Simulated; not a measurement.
Ta6S: geometry relaxation

System: Ta6S (slab, 7 atoms in the cell).
Method: DFT PBE, scalar-relativistic, plane waves, PAW, PAW set soft_1, no spin polarisation.

The structure derives from an entry of the Crystallography Open Database. The input holds or restrains some coordinates. Forces given for the steps count only the free coordinates. Figures and captions count atoms from 1; the log counts them from 0 in places.

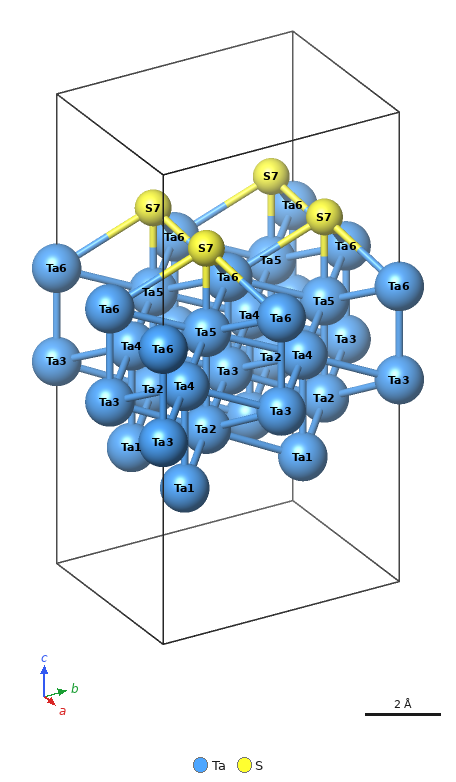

**Figure 1.** The structure as given in the input (ball-and-stick view of the 2 × 2 repeat of the cell, with the vacuum cut short, seen slightly off an axis; atoms are numbered from 1 in the order of the input). An atom can appear more than once, as a periodic image.

The input
```yaml
crystal:
  lattice:
    - [4.6937283334, 0.0, 0.0]
    - [-2.3468641667, 4.0648879751, 0.0]
    - [0.0, 0.0, 19.9881921067]
  atoms:
    - { symbol: Ta, position: [0.6666666667, 0.3333333333, 0.2001181487] }
    - { symbol: Ta, position: [0.3333333333, 0.6666666667, 0.2480516125] }
    - { symbol: Ta, position: [0.0, 0.0, 0.2959850764] }
    - { symbol: Ta, position: [0.6666666667, 0.3333333333, 0.340184244] }
    - { symbol: Ta, position: [0.3333333333, 0.6666666667, 0.3819724415] }
    - { symbol: Ta, position: [0.0, 0.0, 0.4246603225] }
    - { symbol: S, position: [0.3333333333, 0.6666666667, 0.4976905672] }
basis:
  ecutwfc: 420
kpoints:
  mp_grid: { grid: [6, 6, 1] }
hamiltonian:
  xc: pbe
  pseudopotentials: { kind: paw, paw: { folder: soft_1 } }
scf:
  occupations: { method: gaussian, width: 0.1 }
output:
  forces: true
  eigenvalues: true
relax:
  adjacent_minimum: "off"
  f_tol: 0.025
  max_steps: 16
  constraints: [{ sites: [0, 1, 2, 3, 4, 5] }, { sites: [6], fix: xy }]
efield:
  axis: 3
  dipole_correction: true
  ramp_width: 0.04
```

Launched with:
```bash
dft run input.yaml --threads 1 --pin off --max-ram 3072MiB --backend cpu --events-out ev --progress --plain --runs-dir out
```

What the program printed
```
Engine: dft, aarch64-unknown-linux-gnu
Pseudopotentials: kind: paw
Pseudopotential: Ta, paw, valence charge 13, recommended cutoff 420 eV (normal), [file]
Pseudopotential: S, paw, valence charge 6, recommended cutoff 420 eV (normal), [file]
Functional definition: PBE
  parameter kappa = 0.804
  parameter beta = 0.06672455060314922
  exchange = pbe_x(kappa = kappa, mu = beta*pi^2/3)
  correlation = pbe_c(beta = beta)
Crystal: 7 atoms, lattice volume = 381.364 Å³
Basis set: ecut = 420 eV, 7417 PW (Γ), exchange–correlation on 64×64×270 points (8 copies of the dense FFT grid, shifted against one another)
Bands: 51, of which v1, the nominal top of the filled ones, is band 42 counted from 1 (41 counted from 0)
Symmetry: 6 space group operations
Space group: P3m1 (ITA 156), of the structure as read, at distance tolerance 7.3e-5 Å
k-points: 7 of 36 (time reversal used)
Non-local potential: Ta, projectors of the file, l = 0: 3, l = 1: 2, l = 2: 2, l = 3: 1
Non-local potential: S, projectors of the file, l = 0: 2, l = 1: 2, l = 2: 1
PAW form: soft (Blöchl's): semilocal exchange-correlation on the pseudo side does not see the compensation charge
PAW one-centre angular grid: Ta, 590 points (default); XC on 64 Gauss nodes
PAW one-centre angular grid: S, 110 points (default); XC on 64 Gauss nodes
Initial density: superposition of atomic densities (neutral atoms: chi_scale 0, normalization atom)
Initial wavefunctions: pseudopotential atomic-orbital guess
Functional: x = pbe(κ = 0.804, μ = 0.2195149727645171), c = pbe(β = 0.06672455060314922)
SCF iter   1: F=—  HF=-60502.669930 eV  |F-HF|=—  |Δ(HF+E_count)|=         —  Δρ=4.14e-2  dr2=5.26e1  ethr=3.10e-3  p=0.000 e·Å  D=3.19e-6 V/Å  ΔV_dip=-0.00 eV  dr2_dipole=2.97e0  V_vac-E_F(+/−)=7.02/7.02 eV  ⟨swp⟩=9.7  Hψ=1840  notcnv=0
efield: sawtooth ramp at fractional position 0.8289 (placed from the atoms, in the widest stretch of the axis that holds none; the zero of the levels goes with the place), width 0.0400; the density the first Hamiltonian is built on has a dipole p = 0.000 e·Å; the dipole correction subtracts the counter field D = 3.19e-6 V/Å, which shifts the + side's vacuum level by -0.00 eV against the − side's; the planar-averaged density in the ramp window peaks in size at 2.2e-6 e/Å³
preconditioner: auto → LDOS  [metal: Δε(μ)=0.027 eV  Ē_g=4.841 eV  σ=0.100 eV  W_gap=0.15  n_scr=66 (ndim 8)  ℏωp=11.4 eV  f_vac=0.548  D(μ)=10.96/eV (n_scr^D=80)  β→1.0]
SCF iter   2: F=—  HF=-60497.849878 eV  |F-HF|=—  |Δ(HF+E_count)|=    4.82e0  Δρ=3.11e-2  dr2=1.04e1  ethr=3.10e-3  p=-0.309 e·Å  D=-1.47e-1 V/Å  ΔV_dip=2.93 eV  dr2_dipole=2.59e-1  V_vac-E_F(+/−)=5.51/2.58 eV  ⟨swp⟩=6.7  Hψ=960  notcnv=0  defer=20
SCF iter   3: F=—  HF=-60497.051197 eV  |F-HF|=—  |Δ(HF+E_count)|=   7.99e-1  Δρ=8.75e-3  dr2=2.46e0  ethr=3.10e-3  p=-0.138 e·Å  D=-6.56e-2 V/Å  ΔV_dip=1.31 eV  dr2_dipole=3.17e-1  V_vac-E_F(+/−)=5.63/4.32 eV  ⟨swp⟩=5.0  Hψ=835  notcnv=0  defer=14
SCF iter   4: F=—  HF=-60496.883704 eV  |F-HF|=—  |Δ(HF+E_count)|=   1.67e-1  Δρ=3.23e-3  dr2=1.57e-1  ethr=2.93e-3  p=-0.198 e·Å  D=-9.39e-2 V/Å  ΔV_dip=1.88 eV  dr2_dipole=4.71e-3  V_vac-E_F(+/−)=5.50/3.62 eV  ⟨swp⟩=3.1  Hψ=455  notcnv=0  defer=14
SCF iter   5: F=—  HF=-60496.864527 eV  |F-HF|=—  |Δ(HF+E_count)|=   1.92e-2  Δρ=1.15e-3  dr2=9.99e-3  ethr=1.87e-4  p=-0.199 e·Å  D=-9.42e-2 V/Å  ΔV_dip=1.88 eV  dr2_dipole=1.10e-3  V_vac-E_F(+/−)=5.33/3.45 eV  ⟨swp⟩=2.6  Hψ=630  notcnv=0  defer=14
SCF iter   6: F=—  HF=-60496.864790 eV  |F-HF|=—  |Δ(HF+E_count)|=   2.62e-4  Δρ=5.35e-4  dr2=2.87e-3  ethr=1.19e-5  p=-0.193 e·Å  D=-9.17e-2 V/Å  ΔV_dip=1.83 eV  dr2_dipole=2.27e-4  V_vac-E_F(+/−)=5.34/3.51 eV  ⟨swp⟩=2.3  Hψ=495  notcnv=0  defer=14
SCF iter   7: F=—  HF=-60496.864932 eV  |F-HF|=—  |Δ(HF+E_count)|=   1.43e-4  Δρ=2.27e-4  dr2=6.46e-4  ethr=3.42e-6  p=-0.192 e·Å  D=-9.09e-2 V/Å  ΔV_dip=1.82 eV  dr2_dipole=7.68e-5  V_vac-E_F(+/−)=5.33/3.51 eV  ⟨swp⟩=2.0  Hψ=400  notcnv=0  defer=14
SCF iter   8: F=—  HF=-60496.864971 eV  |F-HF|=—  |Δ(HF+E_count)|=   3.90e-5  Δρ=7.54e-5  dr2=7.44e-5  ethr=7.69e-7  p=-0.191 e·Å  D=-9.05e-2 V/Å  ΔV_dip=1.81 eV  dr2_dipole=1.23e-5  V_vac-E_F(+/−)=5.33/3.52 eV  ⟨swp⟩=2.0  Hψ=469  notcnv=0  defer=14
SCF iter   9: F=-60496.864974 eV  HF=-60496.864973 eV  |F-HF|=1.54e-7  |Δ(HF+E_count)|=   2.37e-6  Δρ=1.59e-5  dr2=1.85e-6  ethr=1.86e-8  p=-0.191 e·Å  D=-9.05e-2 V/Å  ΔV_dip=1.81 eV  dr2_dipole=1.54e-8  V_vac-E_F(+/−)=5.32/3.52 eV  ⟨swp⟩=21.9  Hψ=2042  notcnv=0
SCF 1 converged in 9 iterations: F = -60496.864974 eV  dr2 = 1.85e-6
  greatest PAW one-centre occupation: 0.999 electrons in one spin orbital (limit 2), on the Ta atom at site 3 (counted from 0), in its partial waves of l = 0
relax step   1: F+E_penalty+E_count = -60496.86497357 eV  Δ(F+E_penalty+E_count) = +0.000e0 eV  max|allowed force component| = 6.666e-3 eV/Å  Δτ_max = 0.0000 Å  (9 SCF iters, dr2 threshold 1.56e-5 eV, accepted)
Initial density: handed on by an earlier stage of this run
Initial wavefunctions: those handed on with the density
iter 1 solved again at ethr=2.18e-9 eV; its pass at ethr=3.10e-3 eV (dr2=1.83e-6 eV) is discarded
SCF iter   1: F=—  HF=-60496.864961 eV  |F-HF|=—  |Δ(HF+E_count)|=         —  Δρ=1.59e-5  dr2=1.83e-6  ethr=2.18e-9  p=-0.191 e·Å  D=-9.05e-2 V/Å  ΔV_dip=1.81 eV  dr2_dipole=1.55e-8  V_vac-E_F(+/−)=5.32/3.52 eV  ⟨swp⟩=1.0  Hψ=882  notcnv=0
efield: sawtooth ramp at fractional position 0.8289 (handed on by an earlier solve), width 0.0400; the density the first Hamiltonian is built on has a dipole p = -0.191 e·Å; the dipole correction subtracts the counter field D = -9.05e-2 V/Å, which shifts the + side's vacuum level by +1.81 eV against the − side's; the planar-averaged density in the ramp window peaks in size at 3.8e-6 e/Å³
preconditioner: auto → LDOS  [metal: Δε(μ)=0.036 eV  Ē_g=4.216 eV  σ=0.100 eV  W_gap=0.20  n_scr=66 (ndim 8)  ℏωp=11.4 eV  f_vac=0.557  D(μ)=10.22/eV (n_scr^D=68)  β→1.0]
SCF iter   2: F=—  HF=-60496.864975 eV  |F-HF|=—  |Δ(HF+E_count)|=   1.39e-5  Δρ=9.70e-6  dr2=6.07e-7  ethr=2.18e-9  p=-0.191 e·Å  D=-9.04e-2 V/Å  ΔV_dip=1.81 eV  dr2_dipole=1.73e-8  V_vac-E_F(+/−)=5.32/3.52 eV  ⟨swp⟩=2.0  Hψ=527  notcnv=0
SCF iter   3: F=—  HF=-60496.864975 eV  |F-HF|=—  |Δ(HF+E_count)|=   2.21e-8  Δρ=4.09e-6  dr2=1.68e-7  ethr=7.23e-10  p=-0.191 e·Å  D=-9.04e-2 V/Å  ΔV_dip=1.81 eV  dr2_dipole=4.59e-9  V_vac-E_F(+/−)=5.32/3.52 eV  ⟨swp⟩=2.1  Hψ=597  notcnv=0
SCF iter   4: F=-60496.864975 eV  HF=-60496.864975 eV  |F-HF|=2.14e-8  |Δ(HF+E_count)|=   4.89e-8  Δρ=1.65e-6  dr2=1.90e-8  ethr=1.19e-10  p=-0.191 e·Å  D=-9.04e-2 V/Å  ΔV_dip=1.81 eV  dr2_dipole=1.61e-11  V_vac-E_F(+/−)=5.32/3.52 eV  ⟨swp⟩=6.1  Hψ=1261  notcnv=0
SCF 2 converged in 4 iterations: F = -60496.864975 eV  dr2 = 1.90e-8
relax step   2: F+E_penalty+E_count = -60496.86497468 eV  Δ(F+E_penalty+E_count) = -1.107e-6 eV  max|allowed force component| = 6.346e-3 eV/Å  Δτ_max = 0.0000 Å  (4 SCF iters, accepted)
```

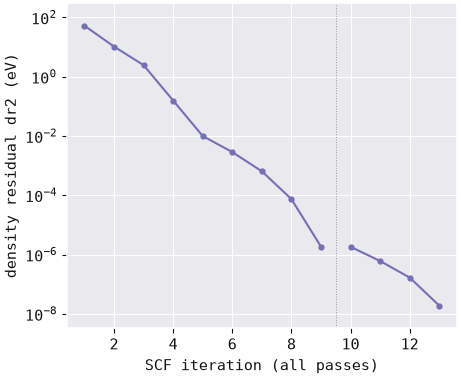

**Figure 2.** Convergence of the self-consistent field: density residual dr2 against the SCF iteration. The dotted lines part the SCF passes of the relaxation: geometry steps, rejected trials and re-solves on a re-selected basis. The passes take 9 and 4 iterations.

```
SCF converged after 4 iterations
Free energy (F): -60496.864975 eV
Harris-Foulkes:  -60496.864975 eV  (|F-HF|=2.14e-8)
Internal energy: -60496.813866 eV  (E = F + TS)
E sigma→0 (E₀):  -60496.839420 eV
Entropy (-TS):   -0.051108 eV (-7.301 meV/atom)
Fermi energy:    2.788882 eV
Dipole field:    D = -0.090425 V/Å  (p = -0.190576 e·Å, saw-weighted, corrected)
Work function:   Φ+ = 5.3243 eV   Φ− = 3.5168 eV
Levels:          The Fermi level and band energies are counted from a zero that moves with the ramp; work functions are not
--- Per-component energies (eV) ---
  E_band       = -1898.110220
  E_kinetic    = 2458.340496
  E_local      = -57070.752149  (includes V_loc(G=0)·N_el)
  E_nonlocal   = -31.212752
  E_hartree    = 27425.000546
  E_xc         = -2008.957266
  E_vxc        = -1474.434020  (∫ρ·V_xc dr)
  E_paw        = -50435.621920  (= ΣΔE_a)
  E_vpaw       = -626.934956  (= ΣTr[D̂ρ^β])
  E_aug_tail   = 0.000554  (compensation charges beyond the density's cutoff)
  E_efield     = 0.008616  (sawtooth field / dipole correction)
  E_vefield    = -3.126236  (∫n·V_field dr)
  E_ewald      = 19166.380010
  E_smearing   = -0.051108  (= −TS)
  E_closure    = 0.000000  (closes the sum)
  Σ components = -60496.864975   (vs F -60496.864975, Δ=0.00e0)
--- Forces (eV/Å), atoms counted from 1 ---
  atom   1  Ta     0.00000000    -0.00000000     1.57658395
  atom   2  Ta    -0.00000000     0.00000000    -0.75878614
  atom   3  Ta    -0.00000000     0.00000000    -1.91649792
  atom   4  Ta    -0.00000000     0.00000000    -0.88518317
  atom   5  Ta     0.00000000    -0.00000000     1.22064234
  atom   6  Ta     0.00000000     0.00000000     0.76965226
  atom   7  S      0.00000000     0.00000000    -0.00634577
  max |Σ_I F_I| component: 6.55e-5 eV/Å
--- Band table (eV; the first three rows and the last of 7) ---
  k-point 0: bands = ["-65.1926", "-65.1675", "-64.5610", "-64.4393", "-64.2851", "-64.2140", "-31.9413", "-31.8570", "-31.7027", "-31.7027", "-31.6429", "-31.6429", "-31.3350", "-31.3350", "-31.3039", "-31.0604", "-31.0604", "-30.9880", "-30.7416", "-30.6307", "-30.6307", "-30.5742", "-30.4857", "-30.4857", "-9.5743", "-4.2185", "-1.6474", "-0.9115", "-0.9115", "-0.3235", "0.1574", "0.1574", "0.8843", "0.9436", "0.9436", "1.2199", "1.4469", "1.4469", "2.1794", "2.1794", "2.4901", "2.6605", "2.6605", "2.9729", "3.5298", "3.5298", "4.5995", "5.0937", "5.0937", "5.6615", "5.6615"]
  k-point 1: bands = ["-65.1923", "-65.1670", "-64.5568", "-64.4409", "-64.2871", "-64.2154", "-31.9504", "-31.8650", "-31.7321", "-31.7119", "-31.6516", "-31.6416", "-31.3677", "-31.3409", "-31.2554", "-31.0427", "-31.0179", "-30.9451", "-30.7536", "-30.6260", "-30.6222", "-30.5686", "-30.5414", "-30.4860", "-9.5434", "-3.8665", "-1.5659", "-0.7570", "-0.7541", "-0.5165", "-0.1367", "0.2095", "0.4062", "0.6597", "0.9649", "1.3687", "1.5658", "1.5948", "2.2014", "2.2953", "2.6407", "2.7295", "2.7549", "3.0619", "3.4090", "3.7257", "4.6952", "4.8742", "4.9563", "5.4241", "5.7732"]
  k-point 2: bands = ["-65.1916", "-65.1661", "-64.5479", "-64.4446", "-64.2914", "-64.2183", "-31.9703", "-31.8822", "-31.7850", "-31.7009", "-31.6680", "-31.6377", "-31.4141", "-31.3475", "-31.1471", "-31.0443", "-30.9441", "-30.9025", "-30.7719", "-30.6682", "-30.6164", "-30.5757", "-30.5533", "-30.4877", "-9.4827", "-2.9138", "-1.4524", "-0.9518", "-0.6711", "-0.4436", "-0.3960", "-0.0295", "0.4778", "0.4943", "1.0959", "1.1208", "1.6524", "1.7098", "2.0854", "2.1420", "2.5324", "2.7643", "2.9120", "3.3587", "3.4914", "3.8361", "4.4253", "4.6036", "5.0177", "5.1564", "5.3521"]
  k-point 6: bands = ["-65.1912", "-65.1655", "-64.5406", "-64.4475", "-64.2951", "-64.2205", "-31.9854", "-31.9054", "-31.7528", "-31.6817", "-31.6810", "-31.6164", "-31.5256", "-31.2471", "-31.2200", "-31.0553", "-30.9772", "-30.8351", "-30.7568", "-30.6237", "-30.6098", "-30.5775", "-30.5367", "-30.5264", "-9.4391", "-1.4735", "-1.4667", "-1.3552", "-1.0423", "-0.7707", "-0.3814", "0.1451", "0.1526", "0.8783", "1.4038", "1.4779", "1.7897", "1.9415", "1.9473", "1.9509", "2.6182", "2.7483", "2.8227", "2.8424", "3.2391", "3.7300", "4.0861", "4.2084", "4.4949", "5.1771", "5.2831"]
--- Relaxed structure (2 steps of the walk, 2 accepted, 0 SCFs on fresh bases) ---
  F+E_penalty+E_count = -60496.86497468 eV   max|allowed force component| = 6.346e-3 eV/Å
  atoms:
    - { symbol: Ta, position: [0.6666666666666667, 0.33333333333333326, 0.20011814869999997] }
    - { symbol: Ta, position: [0.3333333333333333, 0.6666666666666666, 0.2480516125] }
    - { symbol: Ta, position: [5.28677630766192e-18, -9.251858538569896e-17, 0.2959850764] }
    - { symbol: Ta, position: [0.6666666666666667, 0.33333333333333326, 0.340184244] }
    - { symbol: Ta, position: [0.3333333333333333, 0.6666666666666666, 0.3819724414999999] }
    - { symbol: Ta, position: [5.28677630766192e-18, -9.251858538569896e-17, 0.4246603225] }
    - { symbol: S, position: [0.3333333333333333, 0.6666666666666666, 0.49769056719999993] }
```

Trajectory as extended XYZ (Å, eV, eV/Å), 2 frames, from step=1 to step=2
```
7
Lattice="4.6937 0.0000 0.0000 -2.3469 4.0649 0.0000 0.0000 0.0000 19.9882" Properties=species:S:1:pos:R:3:forces:R:3 step=1 energy=-60496.86497
Ta    2.3469    1.3550    4.0000    0.0000   0.0000   1.5763
Ta    0.0000    2.7099    4.9581    0.0000   0.0000  -0.7589
Ta    0.0000    0.0000    5.9162    0.0000   0.0000  -1.9154
Ta    2.3469    1.3550    6.7997    0.0000   0.0000  -0.8849
Ta    0.0000    2.7099    7.6349    0.0000   0.0000   1.2211
Ta    0.0000    0.0000    8.4882    0.0000   0.0000   0.7693
S     0.0000    2.7099    9.9479    0.0000   0.0000  -0.0067
7
Lattice="4.6937 0.0000 0.0000 -2.3469 4.0649 0.0000 0.0000 0.0000 19.9882" Properties=species:S:1:pos:R:3:forces:R:3 step=2 energy=-60496.86497
Ta    2.3469    1.3550    4.0000    0.0000   0.0000   1.5766
Ta    0.0000    2.7099    4.9581    0.0000   0.0000  -0.7588
Ta    0.0000    0.0000    5.9162    0.0000   0.0000  -1.9165
Ta    2.3469    1.3550    6.7997    0.0000   0.0000  -0.8852
Ta    0.0000    2.7099    7.6349    0.0000   0.0000   1.2206
Ta    0.0000    0.0000    8.4882    0.0000   0.0000   0.7697
S     0.0000    2.7099    9.9479    0.0000   0.0000  -0.0063
```

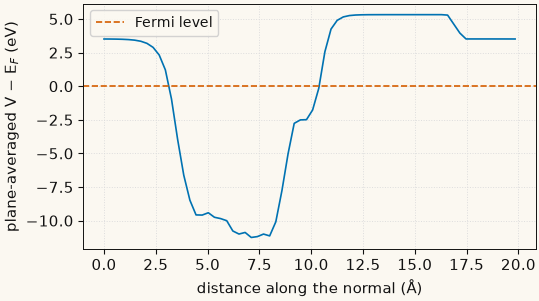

**Figure 3.** Plane average of the electrostatic potential energy of an electron across the cell, from the Fermi level. The vacuum level lies 5.32 eV above the Fermi level on the upper side and 3.52 eV on the lower.

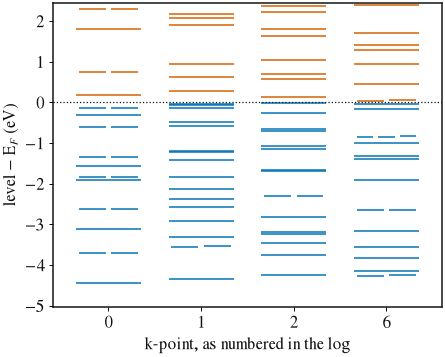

**Figure 4.** Kohn–Sham levels near the Fermi level (dotted) at the few k-points that the log prints; levels within 0.02 eV of each other stand side by side. The system is metallic on the full mesh.

Summary

```csv
quantity,value
outcome,converged under the restraints of the input
electrons treated,84
free energy,−60496.8650 eV
"work function, top face",5.32 eV
"work function, bottom face",3.52 eV
Fermi energy,2.789 eV
gap on the k-point mesh,none (metallic)
final volume,381.36 Å³
work function (upper face),5.32 eV
"largest force (length of the vector) at the end, held atoms and coordinates included",1.916 eV/Å
hardware,"1 thread of Arm Neoverse V1, 24 GiB of memory available, shared host"
wall time,28 s
peak memory,0.51 GiB
```

Remarks

Spin–orbit coupling is left out, which matters for Ta.
